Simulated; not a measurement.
# Neighbours in NaFeAs, shell by shell

NaFeAs, tetragonal, space group P4/nmm (No. 129), a = 3.949 Å and c = 7.000 Å. This is the relaxed structure, by PBE.

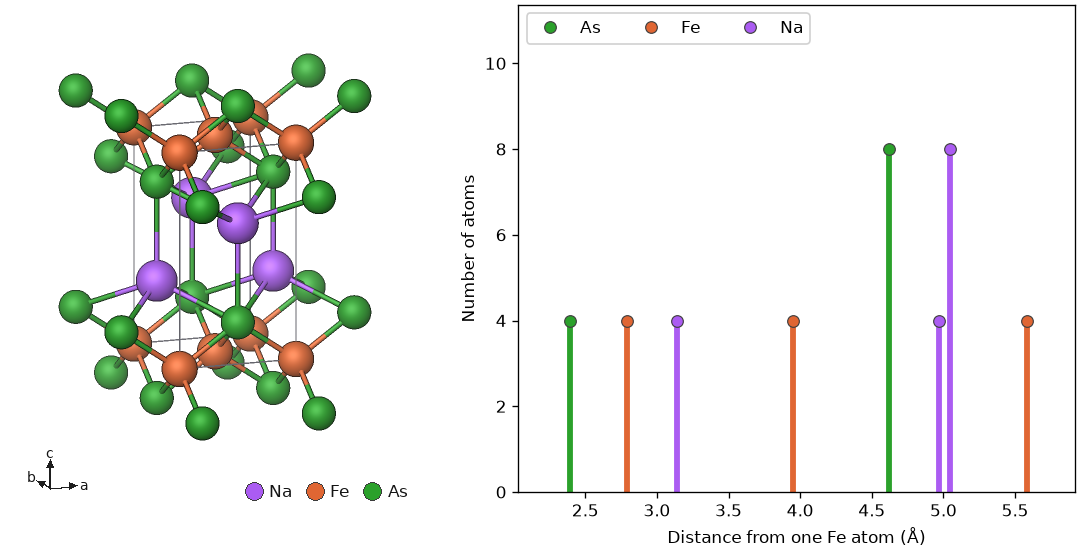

Counting outward from one Fe, the atoms come in shells: 4 As at 2.39 Å, 4 Fe at 2.79 Å, 4 Na at 3.14 Å and 4 Fe at 3.95 Å. These are the distances at which a pair distribution function of the crystal peaks. The nearest other Fe atoms lie 2.79 Å away, 1.17 times as far as the first shell.

| distance (Å) | element | atoms |
| --- | --- | --- |
| 2.392 | As | 4 |
| 2.793 | Fe | 4 |
| 3.141 | Na | 4 |
| 3.949 | Fe | 4 |
| 4.617 | As | 8 |
| 4.967 | Na | 4 |
| 5.046 | Na | 8 |
| 5.585 | Fe | 4 |

Measured cost: 58 s on 8 threads of Arm Neoverse V2, shared host (cell relaxation, PBE, spin-polarised, NaFeAs, 6 atoms, k-mesh 8×8×4, cutoff 420 eV).
